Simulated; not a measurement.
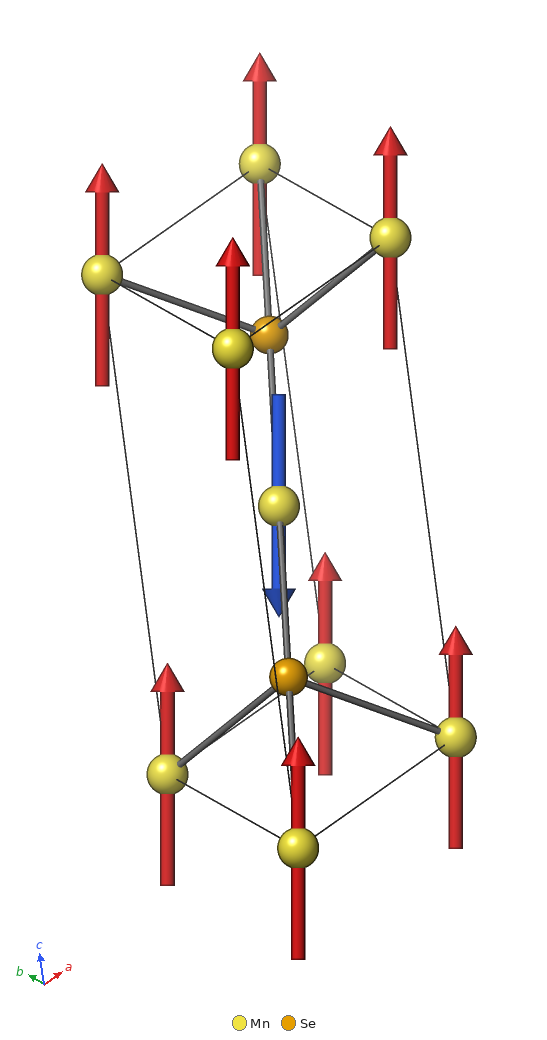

Drawn in the ball-and-stick manner and seen slightly off an axis. One cell (the run's own, in a reduced setting) is framed, with atoms on its boundary repeated. Arrows are the site magnetic moments above 0.25 μB (those induced on non-metal atoms are left out); longer means larger, and red and blue are up and down (without spin-orbit coupling the axis itself is arbitrary).

This is the state reached for MnSe. All computed values are from the program, DFT PBE, scalar-relativistic, plane waves, PAW. Settings: a basis cut at 420 eV, k-points about 0.20 Å⁻¹ apart, Gaussian smearing of 0.05 eV, collinear spins.

**How are the moments ordered?**

Antiferromagnetic (within this cell). Site moments: 1 Mn +4.2 μB and 1 Mn −4.2 μB. The net spin moment of the whole cell is 0.0 μB.

The cell started as a structure as deposited in the Crystallography Open Database. It was relaxed at fixed volume with DFT PBE, scalar-relativistic, plane waves, PAW.

Time and hardware: a run of the PBE fixed-volume relaxation behind this (4 atoms in its input) took 13 s of wall time on 4 threads of Arm Neoverse V2, with a peak memory of 0.64 GiB. The host was shared, so the time is rough. The program was a development build.
